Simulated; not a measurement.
## Cl_O (+1) in a 72-atom cell of SnO2 (P4_2/mnm)

Aim: the structure, spin and electronic states of Cl_O in SnO2 (P4_2/mnm) with charge +1. The model is a cell of 72 host atoms with 1 O taken out and 1 Cl put in.

Method: plane-wave PAW DFT, r2SCAN; relaxation and single points of a defect supercell at fixed charge in a uniform background.

### Step 1. The structure

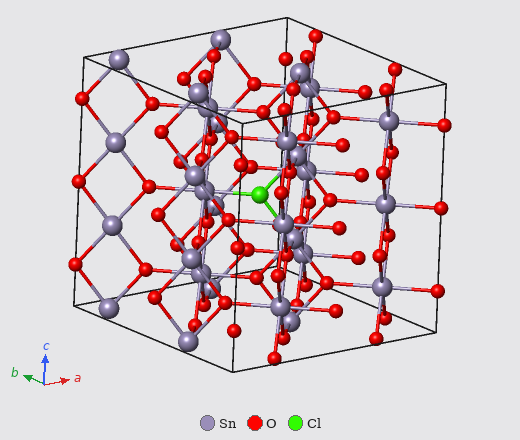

The cell as given, slightly off an axis (tin purple, oxygen red, chlorine green). Bonds to atoms that aren't drawn are left out. Some periodic images of atoms are drawn too.

The cell holds 72 atoms: 24 Sn, 47 O and 1 Cl. Cell: a = 9.516 Å, b = 9.516 Å, c = 9.602 Å, α = 90.0°, β = 90.0°, γ = 90.0°. It derives from SnO2 (space group P4_2/mnm). Nearest the centre at fractional (0.403, 0.597, 0.500): Cl28 at 0.00 Å, Sn25 at 2.06 Å, Sn62 at 2.07 Å, Sn68 at 2.07 Å, O45 at 2.61 Å, O65 at 2.92 Å, O71 at 2.92 Å, O30 at 2.92 Å. The cell carries charge +1.

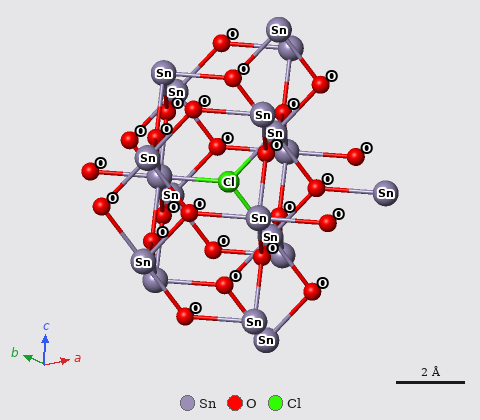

The atoms within 5 Å of the centre.

Coordinates:

```xyz
72
Lattice="9.5155 0.0000 0.0000 0.0000 9.5155 0.0000 0.0000 0.0000 9.6020" Properties=species:S:1:pos:R:3 pbc="T T T"
Sn    2.3789    2.3789    1.6003
Sn    0.0000    0.0000    0.0000
O     0.9233    3.8345    1.6003
O     3.8345    0.9233    1.6003
O     1.4556    1.4556    0.0000
O     3.3022    3.3022    0.0000
Sn    2.3789    2.3789    4.8010
Sn    0.0000    0.0000    3.2007
O     0.9233    3.8345    4.8010
O     3.8345    0.9233    4.8010
O     1.4556    1.4556    3.2007
O     3.3022    3.3022    3.2007
Sn    2.3789    2.3789    8.0017
Sn    0.0000    0.0000    6.4014
O     0.9233    3.8345    8.0017
O     3.8345    0.9233    8.0017
O     1.4556    1.4556    6.4014
O     3.3022    3.3022    6.4014
Sn    2.3789    7.1366    1.6003
Sn    0.0000    4.7578    0.0000
O     0.9233    8.5922    1.6003
O     3.8345    5.6810    1.6003
O     1.4556    6.2134    0.0000
O     3.3022    8.0599    0.0000
Sn    2.3789    7.1366    4.8010
Sn    0.0000    4.7578    3.2007
O     0.9233    8.5922    4.8010
Cl    3.8345    5.6810    4.8010
O     1.4556    6.2134    3.2007
O     3.3022    8.0599    3.2007
Sn    2.3789    7.1366    8.0017
Sn    0.0000    4.7578    6.4014
O     0.9233    8.5922    8.0017
O     3.8345    5.6810    8.0017
O     1.4556    6.2134    6.4014
O     3.3022    8.0599    6.4014
Sn    7.1366    2.3789    1.6003
Sn    4.7578    0.0000    0.0000
O     5.6810    3.8345    1.6003
O     8.5922    0.9233    1.6003
O     6.2134    1.4556    0.0000
O     8.0599    3.3022    0.0000
Sn    7.1366    2.3789    4.8010
Sn    4.7578    0.0000    3.2007
O     5.6810    3.8345    4.8010
O     8.5922    0.9233    4.8010
O     6.2134    1.4556    3.2007
O     8.0599    3.3022    3.2007
Sn    7.1366    2.3789    8.0017
Sn    4.7578    0.0000    6.4014
O     5.6810    3.8345    8.0017
O     8.5922    0.9233    8.0017
O     6.2134    1.4556    6.4014
O     8.0599    3.3022    6.4014
Sn    7.1366    7.1366    1.6003
Sn    4.7578    4.7578    0.0000
O     5.6810    8.5922    1.6003
O     8.5922    5.6810    1.6003
O     6.2134    6.2134    0.0000
O     8.0599    8.0599    0.0000
Sn    7.1366    7.1366    4.8010
Sn    4.7578    4.7578    3.2007
O     5.6810    8.5922    4.8010
O     8.5922    5.6810    4.8010
O     6.2134    6.2134    3.2007
O     8.0599    8.0599    3.2007
Sn    7.1366    7.1366    8.0017
Sn    4.7578    4.7578    6.4014
O     5.6810    8.5922    8.0017
O     8.5922    5.6810    8.0017
O     6.2134    6.2134    6.4014
O     8.0599    8.0599    6.4014
```

The host's dielectric constants go in as inputs: (4.60, 4.60, 4.91) for the electrons alone, (13.48, 13.48, 10.42) with the ions, from a response run on this crystal (DFPT, PBEsol) at that run's own cell.

The cell's shortest repeat is 9.5 Å.

### Step 2. Geometry, r2SCAN

Random displacements of about 0.05 Å break the site symmetry at the start, so that the relaxation can reach a distorted minimum if there is one. Forces are taken at one point at (¼, ¼, ¼). The cell holds 1 electron fewer than the neutral one, with a uniform background that keeps it neutral on the whole.

Contents of qp1.relax/input.yaml:

```yaml
crystal:
  lattice:
    - [4.75775154, 0.0, 0.0]
    - [0.0, 4.75775154, 0.0]
    - [0.0, 0.0, 3.20068146]
  atoms:
    - { symbol: Sn, position: [0.5, 0.5, 0.5] }
    - { symbol: Sn, position: [0.0, 0.0, 0.0] }
    - { symbol: O, position: [0.19405723, 0.80594277, 0.5] }
    - { symbol: O, position: [0.80594277, 0.19405723, 0.5] }
    - { symbol: O, position: [0.30594277, 0.30594277, 0.0] }
    - { symbol: O, position: [0.69405723, 0.69405723, 0.0] }
  supercell: [2, 2, 3]
  defects: [{ substitution: { at: 27, symbol: Cl } }]
total_charge: 1
basis:
  ecutwfc: 500
  xc_grid: 2
hamiltonian:
  xc: r2scan
  pseudopotentials: { kind: paw, paw: { folder: soft_1 } }
kpoints:
  mp_grid: { grid: [1, 1, 1], shift: [0.25, 0.25, 0.25] }
scf:
  occupations: { method: fixed }
  max_iter: 100
output:
  forces: true
  charged_corrections: { epsilon: [4.6, 4.6, 4.91], static_epsilon: [13.48, 13.48, 10.42] }
relax:
  f_tol: 0.02
  max_steps: 80
  random_displacement: { amplitude: 0.05, seed: 1009 }
checkpoint:
  write: "../qp1.relax.run"
  compress: false
  write_wavefunctions: true
  write_every: 100000
```

Launch:

```sh
$ dft run input.yaml --threads 4 --pin off --max-ram 15073MiB --backend cpu --events-out ev --progress --plain --runs-dir out
```

Numbers of over 12 decimals in the logs are rounded to 6 here.

The log of the run:

```text
[... repeated set-up lines and file paths are left out, and long positions are rounded to six places ...]
Engine: dft, x86_64-unknown-linux-gnu
Pseudopotentials: kind: paw
Pseudopotential: Sn, paw, valence charge 14, recommended cutoff 500 eV (meta_gga), soft_1/Sn.paw
Pseudopotential: O, paw, valence charge 6, recommended cutoff 500 eV (meta_gga), soft_1/O.paw
Pseudopotential: Cl, paw, valence charge 7, recommended cutoff 500 eV (meta_gga), soft_1/Cl.paw
Functional definition: r2SCAN
  parameter k0 = 0.174
  parameter k1 = 0.065
  parameter a1 = 4.9479
  exchange = r2scan_x(k0 = k0, k1 = k1, a1 = a1)
  correlation = r2scan_c
Crystal: 72 atoms, lattice volume = 869.415 Å³
Basis set: ecut = 500 eV, 22119 PW (Γ), exchange–correlation on 144×144×144 points (8 copies of the dense FFT grid, shifted against one another)
Bands: 384, of which v1, the nominal top of the filled ones, is band 312 counted from 1 (311 counted from 0)
Symmetry: 1 space group operations
k-points: 1
Non-local potential: Sn, projectors of the file, l = 0: 2, l = 1: 2, l = 2: 2, l = 3: 1
Non-local potential: O, projectors of the file, l = 0: 2, l = 1: 2, l = 2: 1
Non-local potential: Cl, projectors of the file, l = 0: 2, l = 1: 2, l = 2: 1
PAW form: soft (Blöchl's): semilocal exchange-correlation on the pseudo side does not see the compensation charge
PAW frozen core: Sn, regenerated for the run's functional (the file was generated under x = pbe(κ = 0.804, μ = 0.219515), c = pbe(β = 0.066725))
PAW frozen core: O, regenerated for the run's functional (the file was generated under x = pbe(κ = 0.804, μ = 0.219515), c = pbe(β = 0.066725))
PAW frozen core: Cl, regenerated for the run's functional (the file was generated under x = pbe(κ = 0.804, μ = 0.219515), c = pbe(β = 0.066725))
PAW one-centre angular grid: Sn, 590 points (default); XC on 160 Gauss nodes
PAW one-centre angular grid: O, 302 points (default); XC on 160 Gauss nodes
PAW one-centre angular grid: Cl, 302 points (default); XC on 160 Gauss nodes
Initial density: superposition of atomic densities (chi_scale 0.1, normalization cell, long waves kept (reshape's long-wave potential 0.10 eV rms))
Initial wavefunctions: pseudopotential atomic-orbital guess
Functional: x = r2scan, c = r2scan; τ floored in thin density (d = 2e-4 eV/Å³)
SCF iter   1: F=—  HF=-172755.015988 eV  |F-HF|=—  |Δ(HF+E_count)|=         —  Δρ=8.64e-2  dr2=5.46e1  dr2_τ=6.30e0  ethr=3.10e-3  ⟨swp⟩=4.0  Hψ=1244  notcnv=0  defer=69
preconditioner: auto → Resta (q_TF=auto, 2.582 Å⁻¹)  ε∞=3.2  [insulator: Δε(μ)=3.134 eV  Ē_g=21.142 eV  n_scr=250 (ndim 8)  ℏωp=31.5 eV  f_vac=0.000  ε∞_Penn≈3.2]
SCF iter   2: F=—  HF=-172748.217281 eV  |F-HF|=—  |Δ(HF+E_count)|=    6.80e0  Δρ=4.17e-2  dr2=8.45e0  dr2_τ=8.75e-1  ethr=3.10e-3  ⟨swp⟩=4.0  Hψ=614  notcnv=0  defer=69
SCF iter   3: F=—  HF=-172749.517134 eV  |F-HF|=—  |Δ(HF+E_count)|=    1.30e0  Δρ=1.41e-2  dr2=1.37e0  dr2_τ=1.01e-1  ethr=1.35e-3  ⟨swp⟩=5.0  Hψ=730  notcnv=0  defer=68
SCF iter   4: F=—  HF=-172749.608105 eV  |F-HF|=—  |Δ(HF+E_count)|=   9.10e-2  Δρ=2.90e-3  dr2=4.04e-2  dr2_τ=6.29e-3  ethr=2.20e-4  ⟨swp⟩=4.0  Hψ=506  notcnv=0  defer=70
SCF iter   5: F=—  HF=-172749.624865 eV  |F-HF|=—  |Δ(HF+E_count)|=   1.68e-2  Δρ=8.98e-4  dr2=4.50e-3  dr2_τ=5.83e-4  ethr=6.47e-6  ⟨swp⟩=3.0  Hψ=731  notcnv=0  defer=70
SCF iter   6: F=—  HF=-172749.627041 eV  |F-HF|=—  |Δ(HF+E_count)|=   2.18e-3  Δρ=4.76e-4  dr2=1.43e-3  dr2_τ=1.79e-4  ethr=7.21e-7  ⟨swp⟩=2.0  Hψ=629  notcnv=0  defer=70
SCF iter   7: F=—  HF=-172749.626960 eV  |F-HF|=—  |Δ(HF+E_count)|=   8.09e-5  Δρ=6.27e-5  dr2=2.70e-5  dr2_τ=2.46e-6  ethr=2.29e-7  ⟨swp⟩=2.0  Hψ=507  notcnv=0  defer=70
SCF iter   8: F=-172749.626964 eV  HF=-172749.626968 eV  |F-HF|=4.39e-6  |Δ(HF+E_count)|=   8.20e-6  Δρ=3.19e-5  dr2=6.85e-6  dr2_τ=7.97e-7  ethr=1.60e-9  ⟨swp⟩=5.0  Hψ=1255  notcnv=0
SCF 1 converged in 8 iterations: F = -172749.626964 eV  dr2 = 6.85e-6
  greatest PAW one-centre occupation: 0.995 electrons in one spin orbital (limit 2), on the Sn atom at site 43 (counted from 0), in its partial waves of l = 2
relax step   1: F+E_penalty+E_count = -172749.62696396 eV  Δ(F+E_penalty+E_count) = +0.000e0 eV  max|allowed force component| = 1.070e1 eV/Å  Δτ_max = 0.0000 Å  (8 SCF iters, dr2 threshold 1.00e-5 eV, accepted)
[... the SCF cycles and remarks between the steps are left out from here to the last step ...]
relax step   2: F+E_penalty+E_count = -172754.15663044 eV  Δ(F+E_penalty+E_count) = -4.530e0 eV  max|allowed force component| = 2.194e0 eV/Å  Δτ_max = 0.1948 Å  (6 SCF iters, dr2 threshold 1.00e-4 eV, accepted)
relax step   3: F+E_penalty+E_count = -172755.69663735 eV  Δ(F+E_penalty+E_count) = -1.540e0 eV  max|allowed force component| = 6.203e-1 eV/Å  Δτ_max = 0.1773 Å  (7 SCF iters, dr2 threshold 1.00e-4 eV, accepted)
relax step   4: F+E_penalty+E_count = -172755.73912254 eV  Δ(F+E_penalty+E_count) = -4.249e-2 eV  max|allowed force component| = 1.304e-1 eV/Å  Δτ_max = 0.0520 Å  (5 SCF iters, dr2 threshold 2.41e-5 eV, accepted)
relax step   5: F+E_penalty+E_count = -172755.74393925 eV  Δ(F+E_penalty+E_count) = -4.817e-3 eV  max|allowed force component| = 1.784e-2 eV/Å  Δτ_max = 0.0111 Å  (6 SCF iters, dr2 threshold 1.06e-6 eV, accepted)
iter 1 solved again at ethr=2.28e-11 eV; its pass at ethr=3.10e-3 eV (dr2=1.42e-7 eV) is discarded
SCF iter   1: F=—  HF=-172755.743939 eV  |F-HF|=—  |Δ(HF+E_count)|=         —  Δρ=4.70e-6  dr2=1.45e-7  dr2_τ=1.75e-8  ethr=2.28e-11  ⟨swp⟩=1.0  Hψ=959  notcnv=0  defer=68
SCF iter   2: F=-172755.743939 eV  HF=-172755.743939 eV  |F-HF|=1.70e-8  |Δ(HF+E_count)|=   1.74e-8  Δρ=2.06e-6  dr2=3.19e-8  dr2_τ=3.31e-9  ethr=1.60e-11  ⟨swp⟩=3.0  Hψ=1189  notcnv=0
SCF 6 converged in 2 iterations: F = -172755.743939 eV  dr2 = 3.19e-8
relax step   6: F+E_penalty+E_count = -172755.74393930 eV  Δ(F+E_penalty+E_count) = -4.811e-8 eV  max|allowed force component| = 1.783e-2 eV/Å  Δτ_max = 0.0000 Å  (2 SCF iters, accepted)
NSCF: frozen V_eff on 1 k-points
the band table was solved once a step of the walk had ended and its energy, with any forces and stress, was formed, with the checks that follow a solve (1669 applications of the Hamiltonian). They found nothing against the state; [...]
iter 1 solved again at ethr=5.12e-12 eV; its pass at ethr=3.10e-3 eV (dr2=3.20e-8 eV) is discarded
SCF iter   1: F=—  HF=-172755.743939 eV  |F-HF|=—  |Δ(HF+E_count)|=         —  Δρ=2.06e-6  dr2=3.19e-8  dr2_τ=3.32e-9  ethr=5.12e-12  ⟨swp⟩=1.0  Hψ=1067  notcnv=0
SCF iter   2: F=-172755.743939 eV  HF=-172755.743939 eV  |F-HF|=6.87e-9  |Δ(HF+E_count)|=   1.31e-8  Δρ=1.29e-6  dr2=1.36e-8  dr2_τ=6.49e-10  ethr=5.11e-12  ⟨swp⟩=3.0  Hψ=767  notcnv=0
SCF 7 converged in 2 iterations: F = -172755.743939 eV  dr2 = 1.36e-8
NSCF: frozen V_eff on 1 k-points
the band table was solved once a step of the walk had ended and its energy, with any forces and stress, was formed, with the checks that follow a solve (1208 applications of the Hamiltonian). They found nothing against the state; [...]
SCF converged after 2 iterations
Free energy (F): -172755.743939 eV
Harris-Foulkes:  -172755.743939 eV  (|F-HF|=6.87e-9)
Internal energy: -172755.743939 eV  (E = F + TS)
E sigma→0 (E₀):  -172755.743939 eV
Fermi energy:    8.923062 eV
--- Per-component energies (eV) ---
  E_band       = -1848.396268
  E_kinetic    = 12240.355056
  E_local      = -38104.086092  (includes V_loc(G=0)·N_el)
  E_nonlocal   = 5954.249508
  E_hartree    = 17432.807221
  E_xc         = -6182.506893
  E_vxc        = -6928.087408  (∫ρ·V_xc dr)
  E_paw        = -114025.778150  (= ΣΔE_a)
  E_vpaw       = -10308.500428  (= ΣTr[D̂ρ^β])
  E_aug_tail   = 0.014833  (compensation charges beyond the density's cutoff)
  E_vtau       = 432.044104  (kinetic-family band-sum trace: ∫τ·v_τ [+ j·A + Jᵃ·Aᵃ] dr)
  E_ewald      = -50086.809492
  E_core_change = 16.010069  (= ΣΔE_core)
  E_smearing   = -0.000000  (= −TS)
  E_closure    = -0.000000  (closes the sum)
  E_deformation_potential = 17.797535  (in the stress; not in F)
  Σ components = -172755.743939   (vs F -172755.743939, Δ=0.00e0)
--- Forces (eV/Å), atoms counted from 1 ---
  atom   1  Sn    -0.00476594     0.00461942     0.00632043
  atom   2  Sn    -0.00267721     0.00027641     0.00116995
  [... 22 atoms left out ...]
  atom  25  Sn    -0.00738602     0.00495630     0.00002223
  [... 2 atoms left out ...]
  atom  28  Cl    -0.00487395     0.00852982     0.00015816
  atom  29  O      0.00835698     0.00191133     0.00504598
  [... 5 atoms left out ...]
  atom  35  O      0.00768744     0.00107233    -0.00644178
  atom  36  O     -0.00081698    -0.01253638    -0.00482068
  [... 8 atoms left out ...]
  atom  45  O      0.01443375    -0.01432939    -0.00048242
  [... 16 atoms left out ...]
  atom  62  Sn     0.00128404    -0.00649615     0.01333290
  [... 2 atoms left out ...]
  atom  65  O      0.00110475     0.00402154    -0.00800811
  [... 2 atoms left out ...]
  atom  68  Sn    -0.00042353    -0.00322392    -0.01517035
  [... 2 atoms left out ...]
  atom  71  O      0.00154572     0.00419958     0.01030490
  [... 1 atom left out ...]
  max |Σ_I F_I| component: 1.43e-3 eV/Å
--- Charged-cell corrections in eV (Makov–Payne, q = +1.000 e, ε = [13.480, 13.480, 10.420]) ---
  F (periodic)     = -172755.743939  (uncorrected; the corrections below are reported, never added to it)
  E_corr1          = +0.171879  (monopole, q²α_M/2ε̄L, of the cell on which ε is isotropic)
  F Makov-Payne    = -172755.572060  (F + E_corr1; no measured alignment; for a localised charge, not one spread in a band: unchecked)
  no potential alignment in this run, which stands beside a crystal: run the host's input off dft write-host-input, and read the two finished runs by dft place-levels (neither reads a slab, a wire or a sheet, whose cell leaves a vacuum)
--- Band table (eV) ---
  k-point 0: bands = ["-12.9702", "-12.8076", "-12.7082", "-12.6479", [... 376 left out ...] "20.8863", "20.9801", "20.9986", "21.0085"]
--- Relaxed structure (6 steps of the walk, 6 accepted, 0 SCFs on fresh bases) ---
  F+E_penalty+E_count = -172755.74393930 eV   max|allowed force component| = 1.783e-2 eV/Å
  atoms:
    - { symbol: Sn, position: [0.250554, 0.249332, 0.165244] }
    - { symbol: Sn, position: [0.004817, -0.004702, -0.000877] }
    [... 22 atoms left out ...]
    - { symbol: Sn, position: [0.221518, 0.775072, 0.499125] }
    [... 2 atoms left out ...]
    - { symbol: Cl, position: [0.409216, 0.614878, 0.499153] }
    - { symbol: O, position: [0.147870, 0.658585, 0.334345] }
    [... 5 atoms left out ...]
    - { symbol: O, position: [0.147792, 0.658653, 0.663929] }
    - { symbol: O, position: [0.337378, 0.855373, 0.663908] }
    [... 8 atoms left out ...]
    - { symbol: O, position: [0.598723, 0.399157, 0.499128] }
    [... 16 atoms left out ...]
    - { symbol: Sn, position: [0.518951, 0.480524, 0.318074] }
    [... 2 atoms left out ...]
    - { symbol: O, position: [0.659520, 0.644384, 0.330714] }
    [... 2 atoms left out ...]
    - { symbol: Sn, position: [0.518992, 0.480494, 0.680197] }
    [... 2 atoms left out ...]
    - { symbol: O, position: [0.659454, 0.644431, 0.667550] }
    [... 1 atom left out ...]
```

Elapsed: 3.4 min, on 4 threads of Intel Xeon Platinum 8259CL at 2.50GHz (Skylake/Cascade Lake), shared host; peak memory 2.8 GiB.

The steps of the relaxation:

```
step  energy less that of the first step (eV)  largest force component (eV/Å)
   1                                   0.0000                         10.7035
   2                                  -4.5297                          2.1940
   3                                  -6.0697                          0.6203
   4                                  -6.1122                          0.1304
   5                                  -6.1170                          0.0178
   6                                  -6.1170                          0.0178
```

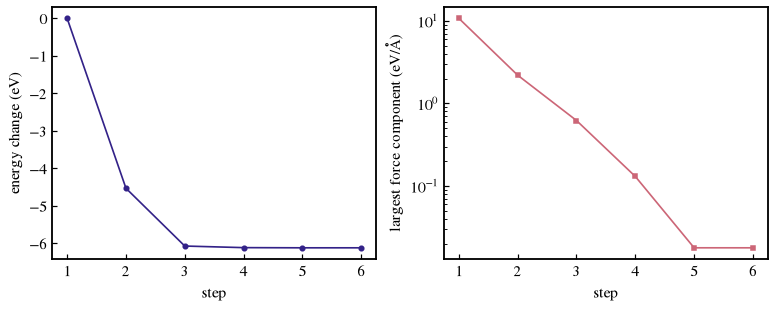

Energy and largest force along the relaxation.

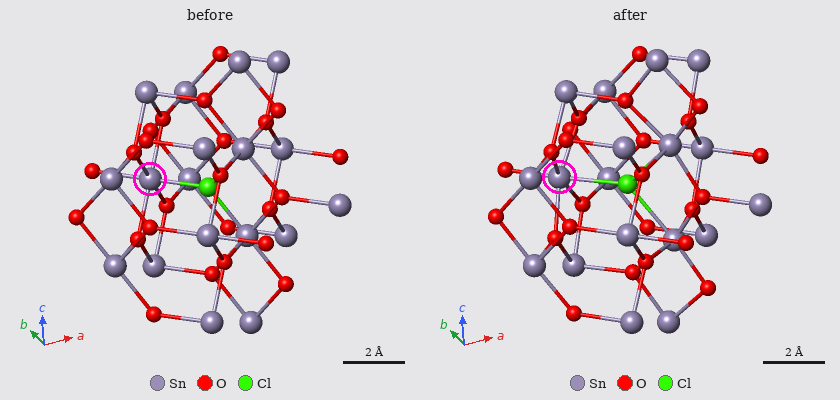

Before and after: the atoms that start within 5 Å of the centre. Sn25, which moves most, is ringed if it is among them.

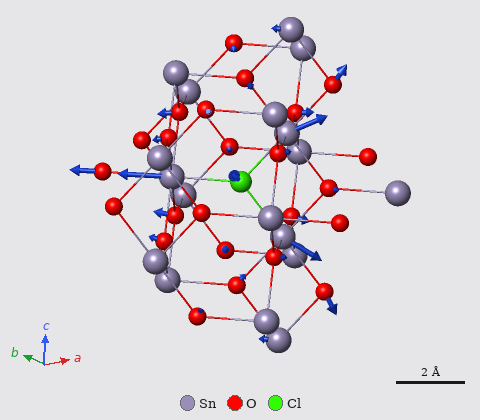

Displacements in the relaxation from the typed sites near the centre, exaggerated, the mean shift taken out; the longest in the cell stands for 0.36 Å.

The atoms that moved most (Å, from the sites as typed, ahead of the random displacement, the mean shift of all atoms taken out):

```
atom      dx      dy      dz  length
Sn25  -0.274   0.238   0.000   0.363
Sn68   0.178  -0.186   0.138   0.292
Sn62   0.178  -0.186  -0.138   0.292
 O27  -0.162   0.141   0.000   0.215
Cl28   0.057   0.169   0.000   0.179
 O51   0.048  -0.065   0.139   0.161
 O39   0.048  -0.065  -0.139   0.161
 O30  -0.095   0.079   0.018   0.125
```

The largest force component ends at 0.0178 eV/Å, within the tolerance of 0.02 eV/Å. The energy fell by 6.12 eV, counted from the randomly displaced start.

Neighbours of Cl28 at the end:

```
atom  distance (Å)
Sn25         2.348
Sn62         2.397
Sn68         2.398
 O45         2.732
 O36         2.865
 O30         2.866
 O71         2.892
 O65         2.893
```

(Continued in part 2 of 2.)

[Logs are printed without paths, hosts, clocks, repeated set-up lines and the standing remarks that a program may print on its own settings, such as how far it seeks lower states.]

[Hosts, paths, dates, database ids (printed as entryN), source tags and the programs' standing remarks are cut or masked in the printed files.]

[A defect's name tells the site on which it was built; relaxed atoms can leave that site.]

[For some hosts the program warned that the k-mesh of the response run may be too coarse for force constants and the static dielectric constant; such warnings are not shown here.]
